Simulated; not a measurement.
# Pt_Si in Si3N4 (P6_3/m): charge-transition levels and formation energies, part 2 of 2

Charge states of Pt_Si in Si3N4 (P6_3/m), set against the band edges. Model: a cell of 126 host atoms with 1 Si taken out and 1 Pt put in.

Place-levels on PBEsol runs: charge-transition levels and formation energies with image-charge correction and potential alignment at the atomic sites; PAW set soft_1.

So far: The structure; Charge states; Levels against the band edges, PBEsol.

## 3. Levels against the band edges, PBEsol (continued)

Levels between the charges placed, in eV above the valence top:

```csv
,gap (eV),(+1/0),(0/−1),(−1/−2)
PBEsol,4.19,0.31,1.51,2.33
```

Corrections by state:

```csv
charge,moment (μB),image terms and alignment (eV),band filling (eV),ε used,"over the lowest of its charge, as the program ranks them, band filling apart (eV)"
+1,1.0,0.373,-,"principal values (8.25, 8.29, 8.29)",0.000
0,0.0,0.000,-,-,0.000
−1,1.0,0.017,-,"principal values (8.25, 8.29, 8.29)",0.000
−2,0.0,0.404,-,"principal values (8.25, 8.29, 8.29)",0.000
+1,3.0,0.360,-,"principal values (8.25, 8.29, 8.29)",0.787
0,2.0,0.000,-,-,0.266
−2,2.0,0.410,-,"principal values (8.25, 8.29, 8.29)",0.333
```

The charged structures listed were also run neutral, and place-levels reads from each pair, by the potential or the spins, how wide the charge is by which they differ; that can be the carrier of either run.

```csv
charge,rms radius (Å),spread where it is widest against the cell (Å),wide from (Å),reading
+1,2.8,1.40,1.51,narrow
−1,2.4,1.53,1.51,wide
−2,3.1,1.76,1.51,wide
```

The neutral runs of these pairs need not share the spin of the lowest neutral state, and very wide values only mean spread over the cell.

From the program's caveats on the states, each cut to its opening words:

- charge −1 (1 μB): it parts from the run at its places by a charge that spreads by about 1.5 Å along one vector (1.5 Å or more is wide), by the spins about the atoms, where the [...]
- charge −1 (1 μB), −2 (2 μB): flagged: stability check not made
- charge −2: it parts from the run at its places by a charge that spreads by about 1.8 Å along one vector (1.5 Å or more is wide), by its potential at epsilon [4.29, 4.29, [...]
- charge −2: the far atoms show a dipole or second moment of the defect's charge, for which the correction takes or leaves out 0.066 eV: further moments aren't read, and [...]
- charge +1 (3 μB): it parts from the run at its places by a charge that spreads by about 2.1 Å along one vector (1.5 Å or more is wide), by its potential at epsilon [4.29, 4.29, [...]
- charge +1 (3 μB): its moments are held at its close (magnetization.spin_locking), by a field of 0.213 eV a Bohr magneton, and its energy and levels are of the state that this [...]
- charge −2 (2 μB): it parts from the run that its charge is read beside by 2 carriers, of which the mean alone is read, by its potential at epsilon [4.29, 4.29, 4.37], taken for [...]
- charge −2 (2 μB): the far atoms show a dipole or second moment of the defect's charge, for which the correction takes or leaves out 0.053 eV: further moments aren't read, and [...]

The host's formation energy from the elements is -1.218 eV per atom; it sets how far the chemical potentials can move.

Limit set by the element alone; other compounds of these elements are not counted. Chemical potentials from the elements' reference states: N 0.00 eV, Si -2.84 eV, Pt 0.00 eV. Formation energy by charge state (N-rich; gap 4.19 eV):

```csv
charge,at valence top (eV),at conduction bottom (eV),correction included (eV)
+1,5.28,9.46,0.37
0,5.59,5.59,0.00
−1,7.10,2.91,0.02
−2,9.43,1.06,0.40
```

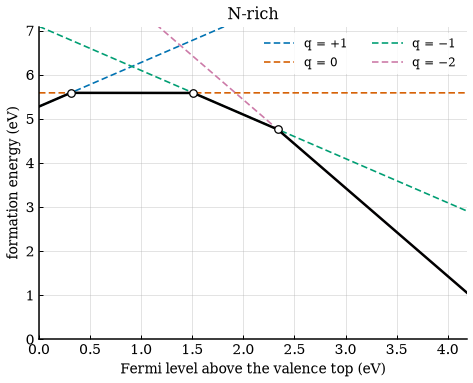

Formation energy against Fermi level; the thick line follows the lowest charge state and circles mark the transition levels.

Limit set by the element alone; other compounds of these elements are not counted. Chemical potentials from the elements' reference states: Si 0.00 eV, N -2.13 eV, Pt 0.00 eV. Formation energy by charge state (Si-rich; gap 4.19 eV):

```csv
charge,at valence top (eV),at conduction bottom (eV),correction included (eV)
+1,8.12,12.31,0.37
0,8.43,8.43,0.00
−1,9.94,5.75,0.02
−2,12.27,3.90,0.40
```

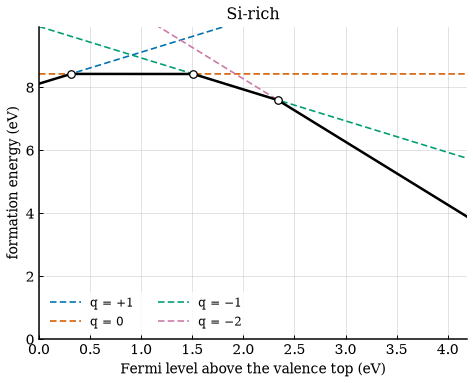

Formation energy against Fermi level; the thick line follows the lowest charge state and circles mark the transition levels.

## 4. Effect of the sampling

The relaxations' own energies give the levels at their sampling, for comparison.

levels.relax_mesh.yaml reads:

```yaml
host:
  run: host.relax.run
  levels_from: { run: edges.relax.run }
states: [qm2.relax.run, qm1_M1.relax.run, q0.relax.run, q0_M2.relax.run, qp1_M1.relax.run, qp1_M3.relax.run, qm2_M2.relax.run]
chemical_potentials:
  Si:
    energy: -621.49341
    dataset: <sha256 of the dataset>
  Pt:
    energy: -12385.388037
    dataset: "<sha256 of the dataset>"
```

Command:

```console
> dft place-levels levels.relax_mesh.yaml -- --threads 4 --pin off --max-ram 15073MiB
```

Log:

```text
(+1/0) 0.313 eV above the valence edge, 3.873 eV under the conduction edge
(0/-1) 1.509 eV above the valence edge, 2.677 eV under the conduction edge
(-1/-2) 2.335 eV above the valence edge, 1.851 eV under the conduction edge
formation energy of charge +1: +8.113 eV with the Fermi level at the valence edge
formation energy of charge 0: +8.426 eV with the Fermi level at the valence edge
formation energy of charge -1: +9.935 eV with the Fermi level at the valence edge
formation energy of charge -2: +12.270 eV with the Fermi level at the valence edge
  edges by pbesol of host.levels_from (edges.relax.run), its mesh sampled to repeats of 26.19 Å (the valence edge +0.231 eV and the conduction edge -0.359 eV from those of the host's own run), gap 4.186 eV; the host is sampled to repeats of 15.83 Å
[... the lines on each state left out ...]
```

It took 0.38 s on 4 threads of Arm Neoverse V1, shared host.

Levels between neighbouring charges, in eV above the valence top:

```csv
,gap (eV),(+1/0),(0/−1),(−1/−2)
"one point at (¼, ¼, ¼)",4.19,0.31,1.51,2.34
a 2×2×2 shifted mesh,4.19,0.31,1.51,2.33
```

Going from one point at (¼, ¼, ¼) to a 2×2×2 shifted mesh moves the levels that carry no band-filling term by up to 0.00 eV and formation energies against the elements by up to 0.01 eV.

## 5. Summary of results

```
gap of the host                                                          : 4.19 eV (PBEsol)
level (plus 1/0)                                                         : 0.31 eV above the valence top
level (0/minus 1)                                                        : 1.51 eV above the valence top
level (minus 1/minus 2)                                                  : 2.33 eV above the valence top
lowest of the charges placed, just above the valence top (0.02 eV)       : +1
lowest of the charges placed, just below the conduction bottom (0.02 eV) : −2
lowest formation energy at mid-gap of the charges run, N-rich            : 5.00 eV
lowest formation energy at mid-gap of the charges run, Si-rich           : 7.84 eV
```

In words: Of the charges placed (−2, −1, 0 and +1), the lowest changes at 0.31 eV (+1/0), 1.51 eV (0/−1) and 2.33 eV (−1/−2) above the valence top, in a gap of 4.19 eV. (+1/0) lies nearer to a band edge than the share of the finite-size correction in it (0.37 eV), and that correction holds for a localised charge alone. Charges above +1 and below −2 were not placed, so these runs say nothing of levels that involve them. States placed: +1 at 1 μB and 3 μB; 0 at 0 μB and 2 μB; −1 at 1 μB; −2 at 0 μB and 2 μB. Other spin states or structures, where not listed, weren't placed. Pt is taken at its element; compounds, which aren't counted here, bound the chemical potentials and would shift these formation energies. Going from one point at (¼, ¼, ¼) to a 2×2×2 shifted mesh moves the levels that carry no band-filling term by up to 0.00 eV and formation energies against the elements by up to 0.01 eV. Keep in mind: the images are only 8.7 Å apart; PBEsol makes the gap too small and tends to spread out bound carriers; where a gas molecule sets a chemical potential or the host's formation energy, its binding is uncorrected; spin–orbit coupling, which can matter with heavy atoms, is left out.

[Logs are printed without paths, hosts, clocks, repeated set-up lines and the standing remarks that a program may print on its own settings, such as how far it seeks lower states.]

[Hosts, paths, dates, database ids (printed as entryN), source tags and the programs' standing remarks are cut or masked in the printed files.]

[Where a table of states has a column of steps, it counts the stored structures, which are thinned; the runs took as many ionic steps or more.]

[A defect's name tells the site on which it was built; relaxed atoms can leave that site.]

[For some hosts the program warned that the k-mesh of the response run may be too coarse for force constants and the static dielectric constant; such warnings are not shown here.]
